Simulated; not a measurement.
# Charge state +1 of Na_Zn in ZnO (P6_3mc), part 2 of 2

One charge state (+1) of a substitutional impurity in ZnO (P6_3mc), run in a cell of 72 host atoms with 1 Zn taken out and 1 Na put in.

Plane-wave PAW DFT, r2SCAN; relaxation and single points of a defect supercell at fixed charge in a uniform background.

So far: The starting structure; Relaxation, r2SCAN.

### Step 2. Relaxation, r2SCAN (continued)

Level of this step: plane-wave PAW DFT, r2SCAN; relaxation of all atoms of a defect supercell at fixed charge in a uniform background; PAW set soft_1.

Relaxation path:

```
step  energy less that of the first step (eV)  largest force component (eV/Å)
   1                                   0.0000                          2.3363
   2                                  -1.1731                          1.3639
   3                                  -2.0433                          0.2339
   4                                  -2.0528                          0.0396
   5                                  -2.0533                          0.0312
   6                                  -2.0537                          0.0113
```

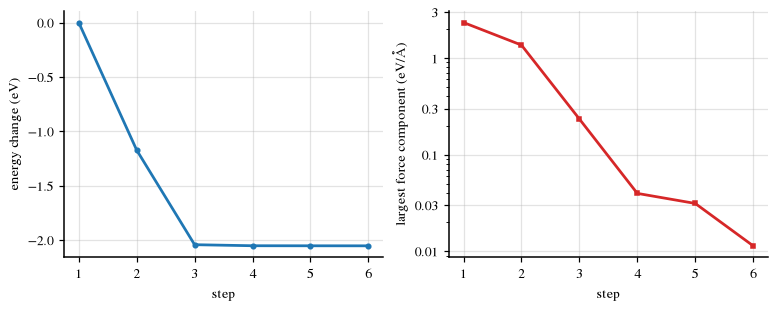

Energy and largest force along the relaxation.

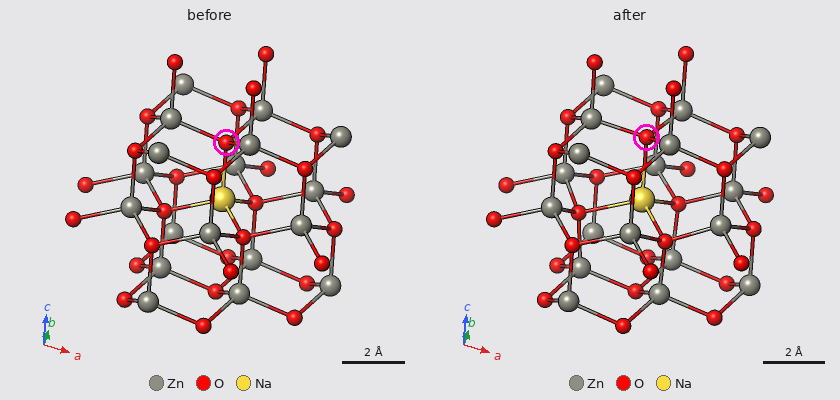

Before and after: the atoms that start within 5 Å of the centre. O40, which moves most, is ringed if it is among them.

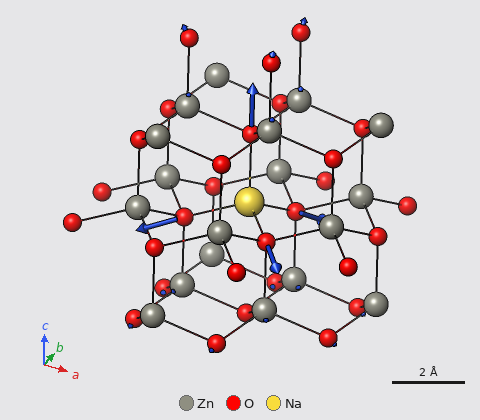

Displacements in the relaxation from the typed sites near the centre, exaggerated, the mean shift taken out; the longest in the cell stands for 0.21 Å.

The atoms that moved most (Å, from the sites as typed, ahead of the random displacement, the mean shift of all atoms taken out):

```
atom      dx      dy      dz  length
 O40   0.003  -0.003   0.215   0.215
 O11  -0.174  -0.096  -0.077   0.213
 O35   0.169  -0.100  -0.076   0.211
 O43  -0.004   0.188  -0.079   0.204
 O47  -0.004   0.018   0.035   0.039
 O15  -0.018  -0.005   0.031   0.036
 O39   0.010  -0.006   0.032   0.034
Zn45   0.005  -0.001   0.026   0.027
```

The largest force component ends at 0.0113 eV/Å, within the tolerance of 0.02 eV/Å. The energy fell by 2.05 eV, counted from the randomly displaced start.

Neighbours of Na38 at the end:

```
atom  distance (Å)
 O43         2.177
 O11         2.177
 O35         2.180
 O40         2.197
 Zn9         3.220
Zn33         3.222
Zn13         3.224
Zn41         3.224
 O36         3.228
 Zn6         3.230
Zn37         3.232
Zn14         3.232
Zn45         3.234
Zn46         3.236
Zn30         3.239
Zn70         3.240
```

### Step 3. Levels and charges at this geometry

Defect states can disperse in a cell of this size, so the energy is taken again at a 2×2×2 shifted mesh, on the relaxed structure. This run also reports how far each state near the gap is spread, and the spin density at the nuclei.

The sampling is now a 2×2×2 shifted mesh.

Input file qp1_M2.point/input.yaml:

```yaml
crystal:
  checkpoint: "../qp1_M2.relax.run"
  host: checkpoint
total_charge: 1
basis:
  ecutwfc: 500
  xc_grid: 2
hamiltonian:
  xc: r2scan
  pseudopotentials: { kind: paw, paw: { folder: soft_1 } }
kpoints:
  mp_grid: { grid: [2, 2, 2], shift: [0.5, 0.5, 0.5] }
magnetization:
  spin_polarized: true
  initial_magnetization: 2
  spin_locking: { lock_magnetization: hard }
scf:
  occupations: { method: fermi_dirac, width: 0.01 }
  max_iter: 100
output:
  forces: true
  eigenvalues: true
  charged_corrections:
    epsilon: [5.3, 5.3, 5.34]
    static_epsilon: [10.07, 10.07, 10.93]
    defect_position: [0.444444, 0.555556, 0.500209]
  eigenstates: { localisation: true }
  populations: true
  efg: {}
checkpoint:
  read: "../qp1_M2.relax.run"
  write: "../qp1_M2.point.run"
  compress: false
  write_wavefunctions: false
  write_every: 100000
```

On the command line:

```console
dft run input.yaml --threads 8 --pin off --max-ram 15073MiB --backend cpu --events-out ev --progress --plain --runs-dir out
```

Numbers of over 12 decimals in the logs are rounded to 6 here.

Log:

```text
[...]
crystal.checkpoint: the structure is that of <dir>, a `relax` run, at its step 6: its result, under r2scan at a charge of 1 e; 72 atoms read, 0 with a starting moment; crystal.structure_sha256 for this input is
[...]
Crystal: 72 atoms, lattice volume = 850.248 Å³
Basis set: ecut = 500 eV, 21561 PW (Γ), exchange–correlation on 144×144×160 points (8 copies of the dense FFT grid, shifted against one another)
Bands: 395, of which v1, the nominal top of the filled ones, is band 322 counted from 1 (321 counted from 0)
Symmetry: 1 space group operations
[...]
k-points: 4 of 8 (time reversal used)
[...]
Stability of the state it starts from, as read at its close in the collinear treatment: not read, because the mixer in use, unlike msr1, does not test its closes by its own steps (another_mixer); its run was given moments
Starting moments: Σ|m| = 2 μB on 72 of 72 sites; this step starts from the density that it was given
[...]
SCF iter   1: F=—  HF=-138385.389421 eV  |F-HF|=—  |Δ(HF+E_count)|=         —  Δρ=1.98e-3 (↑5.93e-4 ↓1.98e-3)  dr2=2.59e-2  dr2_τ=3.69e-4  dr2_m=9.62e-3  M=2.000 μB ∫|m|=2.416 μB  β_m=1.20  ethr=3.90e-6  ⟨swp⟩=4.5  Hψ=20999  notcnv=0
[...]
spin=Collinear: Kerker preconditioning applied to the charge; magnetization (m = ρ↑ − ρ↓) channel mixes plain (no charge-response kernel on spin).
SCF iter   2: F=—  HF=-138385.392360 eV  |F-HF|=—  |Δ(HF+E_count)|=   2.94e-3  Δρ=7.63e-4 (↑6.56e-4 ↓7.63e-4)  dr2=1.53e-2  dr2_τ=5.31e-5  dr2_m=1.19e-4  M=2.000 μB ∫|m|=2.419 μB  β_m=1.20  ethr=3.90e-6  ⟨swp⟩=2.0  Hψ=6288  notcnv=0  κ⁻¹=1.0e0(r=1)
[...]
SCF iter  17: F=-138385.396789 eV  HF=-138385.396789 eV  |F-HF|=1.82e-8  |Δ(HF+E_count)|=   8.56e-9  Δρ=6.16e-7 (↑6.16e-7 ↓5.79e-7)  dr2=2.24e-8  dr2_τ=9.15e-11  dr2_m=2.99e-10  M=2.000 μB ∫|m|=2.421 μB  ethr=1.07e-11  ⟨swp⟩=3.0  Hψ=7298  notcnv=0
SCF 1 converged in 17 iterations: F = -138385.396789 eV  dr2 = 2.24e-8
[...]
this state was not tested for a lower state beside it, because the mixer in use, unlike msr1, does not test its closes by its own steps (another_mixer; see scf.mixing.algorithm and scf.lower_state_search)
SCF converged after 17 iterations
Magnetization: 2.0000 μB (323.0000 up, 321.0000 down)
Absolute magnetization: 2.4320 μB (∫|ρ↑−ρ↓|, with the PAW one-centre terms)
[...]
Per-site moments (μB) at R_I (Å): [(0.010748, 0.810180), (0.011211, 0.809574), (0.039115, 0.811239), [... 69 left out ...]
Free energy (F): -138385.396789 eV
[...]
Internal energy: -138385.390810 eV  (E = F + TS)
E sigma→0 (E₀):  -138385.393800 eV
Entropy (-TS):   -0.005979 eV (-0.083 meV/atom)
Fermi energy:    6.609995 (↑ 7.773746, ↓ 6.558866) eV
[...]
--- Forces (eV/Å), atoms counted from 1 ---
  atom   1  Zn     0.02053210    -0.01506380    -0.00515645
  atom   2  Zn    -0.00202903     0.00739417    -0.00657628
  [... 6 atoms left out ...]
  atom   9  Zn     0.00632613    -0.00017488    -0.02134081
  [... 1 atom left out ...]
  atom  11  O      0.01691393    -0.01371402     0.00136109
  [... 1 atom left out ...]
  atom  13  Zn    -0.00169312    -0.00060525     0.00224216
  [... 19 atoms left out ...]
  atom  33  Zn     0.01209322    -0.01804696     0.00743172
  [... 1 atom left out ...]
  atom  35  O      0.01084256    -0.00218235     0.00327632
  [... 2 atoms left out ...]
  atom  38  Na     0.01284278     0.00067777     0.00372435
  [... 1 atom left out ...]
  atom  40  O     -0.00333893     0.02905593     0.01669270
  atom  41  Zn    -0.00585483    -0.01241279    -0.00736729
  [... 1 atom left out ...]
  atom  43  O      0.03166116     0.01901148     0.01905560
  [... 1 atom left out ...]
  atom  45  Zn    -0.02624222    -0.02168021    -0.01873852
  [... 27 atoms left out ...]
  max |Σ_I F_I| component: 1.25e-2 eV/Å
--- PAW observables at the nuclei: V_zz in 10²¹ V/m², potentials from the cell's mean, atoms counted from 1 ---
  [... 16 lines on atoms farther from the defect left out ...]
  atom   9  Zn V_zz =    -1.771692   η = 0.3905   by run symmetry: allowed
            electrostatic potential = -3945.570906 V   contact ρ = 169866.087703 e/Å³   contact ρ_s (e/Å³): all electrons -0.354725, valence -0.326749
  [... 2 lines on atoms farther from the defect left out ...]
  atom  11  O  V_zz =    -5.484388   η = 0.0421   by run symmetry: allowed
[...]
atom  13  Zn V_zz =    -2.393740   η = 0.2395   by run symmetry: allowed
[...]
atom  33  Zn V_zz =    -1.653466   η = 0.3233   by run symmetry: allowed
[...]
atom  35  O  V_zz =    -5.202745   η = 0.0232   by run symmetry: allowed
[...]
atom  38  Na V_zz =    +0.092169   η = 0.3793   by run symmetry: allowed
[...]
atom  40  O  V_zz =    -6.227257   η = 0.0183   by run symmetry: allowed
[...]
atom  41  Zn V_zz =    -1.697473   η = 0.3998   by run symmetry: allowed
[...]
atom  43  O  V_zz =    -5.407231   η = 0.0382   by run symmetry: allowed
[...]
atom  45  Zn V_zz =    -2.292116   η = 0.2183   by run symmetry: allowed
[...]
F Makov-Payne    = n/a  (the rows are of the electrons' constant alone; dft place-levels tells what screens the charge)
[...]
--- Band table (eV; the first three rows and the last of 8) ---
[...]
[... further k-points left out ...]
--- Löwdin populations: 72 sites ---
  site symbol       q [e]    m [muB]
     0     Zn     10.5074     0.0051
     1     Zn     10.5057     0.0055
  [... 6 atoms left out ...]
     8     Zn     10.4958     0.0104
  [... 1 atom left out ...]
    10      O      7.2645     0.1091
  [... 1 atom left out ...]
    12     Zn     10.4986     0.0092
  [... 19 atoms left out ...]
    32     Zn     10.4949     0.0109
  [... 1 atom left out ...]
    34      O      7.2604     0.1175
  [... 2 atoms left out ...]
    37     Na      8.3044    -0.0046
  [... 1 atom left out ...]
    39      O      7.2775     0.0757
    40     Zn     10.4956     0.0105
  [... 1 atom left out ...]
    42      O      7.2638     0.1100
  [... 1 atom left out ...]
    44     Zn     10.4990     0.0091
  [... 27 atoms left out ...]
  spilling = 0.008910 (of n_electrons = 644.000000)
```

Wall time 6.2 min (8 threads of Arm Neoverse V1, shared host); peak memory 10 GiB.

Under r2SCAN at a 2×2×2 shifted mesh the largest force component on this structure is 0.04 eV/Å.

From eigenstates.tsv, first k-point; energies on the run's zero. The participation number counts the atoms that a state is spread over, of 72; bands count from 0.

```
spin  band  energy (eV)  occupation  participation  largest share on  share
down   315        6.300        1.00           36.1               O11   0.07
down   316        6.363        1.00           47.1               O28   0.04
down   317        6.384        1.00           49.3               O40   0.05
down   318        6.409        1.00           51.9               O40   0.04
down   319        6.418        1.00           49.2               O11   0.06
down   320        6.497        1.00           40.0               O11   0.06
down   321        6.569        0.26           53.2               O40   0.05
down   322        6.660        0.00           37.2               O35   0.09
down   323        9.518        0.00           70.4               O24   0.02
down   324       10.358        0.00           59.1              Zn29   0.02
down   325       10.447        0.00           59.0              Zn34   0.03
  up   317        6.303        1.00           50.6               O40   0.05
  up   318        6.315        1.00           51.0               O35   0.05
  up   319        6.328        1.00           41.9               O40   0.05
  up   320        6.371        1.00           46.7               O11   0.05
  up   321        6.480        1.00           59.8               O40   0.03
  up   322        6.539        1.00           61.1               O35   0.03
  up   323        9.480        0.00           70.5               O24   0.02
  up   324       10.320        0.00           59.0              Zn29   0.02
  up   325       10.408        0.00           58.9              Zn34   0.03
  up   326       10.649        0.00           68.5               Zn1   0.02
  up   327       11.248        0.00           56.8               O32   0.03
```

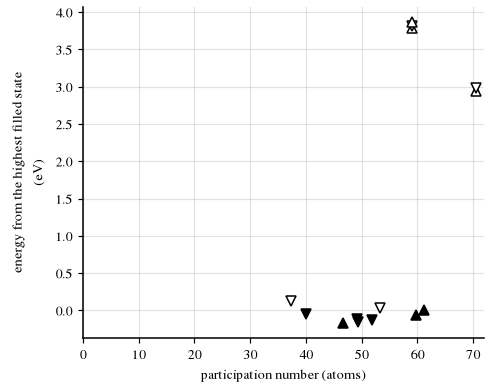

States next to the filling edge at the first k-point: energy against spread. Filled marks are occupied, open marks empty; triangles up and down are the spins.

Löwdin populations of the atoms near the centre, and their excess over far atoms of the same element, which can also hold differences between inequivalent host sites (the log counts sites from 0):

```
atom  distance from the centre (Å)  electrons  excess
Na38                          0.01      8.304       -
 O43                          2.17      7.264  -0.029
 O35                          2.18      7.260  -0.032
 O11                          2.18      7.265  -0.028
 O40                          2.20      7.278  -0.015
Zn41                          3.22     10.496  -0.010
 Zn9                          3.23     10.496  -0.010
Zn33                          3.23     10.495  -0.011
```

The largest moments in the atoms' spheres: O35 0.10, O43 0.09, O11 0.09, O59 0.07, O27 0.07, O40 0.06 μB.

Contact couplings A = (2/3) μ0 ge μB gN μN ρs / (2S h), for each element's most abundant magnetic isotope:

```
atom  isotope  distance from the centre (Å)  contact spin density (e/Å³)  A (MHz)
Zn62     67Zn                          3.24                       -0.426     -8.8
Zn30     67Zn                          3.25                       -0.426     -8.8
Zn46     67Zn                          3.23                       -0.418     -8.7
Zn14     67Zn                          3.23                       -0.416     -8.6
Zn70     67Zn                          3.23                       -0.387     -8.0
 Zn6     67Zn                          3.24                       -0.385     -8.0
Zn33     67Zn                          3.23                       -0.370     -7.7
Zn41     67Zn                          3.22                       -0.356     -7.4
 Zn9     67Zn                          3.23                       -0.355     -7.4
Zn54     67Zn                          5.60                       -0.333     -6.9
```

From the caveats of place-levels on the r2SCAN run of this state at a 2×2×2 shifted mesh, each cut to its opening words:

- charge +1 (2 μB): it parts from the run at its places by a charge that spreads by about 3.6 Å along one vector (1.8 Å or more is wide), by its potential at epsilon [5.3, 5.3, [...]
- charge +1 (2 μB): its displacements don't fall off away from the defect: farther atoms stand 0.011 Å off the host's places
- charge +1 (2 μB): its moments are held at its close (magnetization.spin_locking), by a field of 0.048 eV a Bohr magneton, and its energy and levels are of the state that this [...]
- charge +1 (2 μB): flagged: stability check not made

### Step 4. Outcome

```json
{"charge": "+1", "total moment": "2.00 μB, locked in the input", "energy over the lowest state of this charge, uncorrected": "0.05 eV", "energy gained in the first finished relaxation of this state as set up": "2.05 eV, from the randomly displaced start", "largest displacement from the ideal sites": "0.21 Å", "neighbours of Na38": "O 2.18, O 2.18, O 2.18, O 2.20, Zn 3.22, Zn 3.22, Zn 3.22, Zn 3.22, O 3.23, Zn 3.23, Zn 3.23, Zn 3.23, Zn 3.23, Zn 3.24 Å", "move of Na38 off its site": "0.01 Å", "states at the filling edge": "filled in part", "largest moment in an atom's sphere": "0.10 μB on O35; 2 others come within a tenth of that"}
```

**Reading.** At charge +1 the cell relaxes by 2.05 eV from its start (a figure that depends in part on that start) in its first finished relaxation; after the last one (r2SCAN) atoms stand up to 0.21 Å from the ideal sites. place-levels (r2SCAN) holds charge +1 at 0 μB (lowest) and 2 μB (0.06 eV over the lowest), and puts (+1/0) at 0.00 eV (with band filling) above the valence top, with a gap of 1.23 eV. Another run of this charge, with another spin or start, lies 0.05 eV lower under r2SCAN at a 2×2×2 shifted mesh, a margin that sampling or further relaxation can turn. The energy fell by 2.054 eV from the randomly displaced start; against the sites as typed, O40 ends farthest off, by 0.21 Å, once the mean shift is taken out. Under r2SCAN at a 2×2×2 shifted mesh, some levels at the filling edge are filled in part, under a smearing of 0.01 eV. Under r2SCAN the spin or a carrier reads as spread out; as far as it is, those hyperfine couplings shrink as the cell grows and aren't those of a centre alone. Keep in mind: r2SCAN makes the gap too small and tends to spread out bound carriers.

[Logs are printed without paths, hosts, clocks, repeated set-up lines and the standing remarks that a program may print on its own settings, such as how far it seeks lower states.]

[Hosts, paths, dates, database ids (printed as entryN), source tags and the programs' standing remarks are cut or masked in the printed files.]

[A defect's name tells the site on which it was built; relaxed atoms can leave that site.]

[For some hosts the program warned that the k-mesh of the response run may be too coarse for force constants and the static dielectric constant; such warnings are not shown here.]
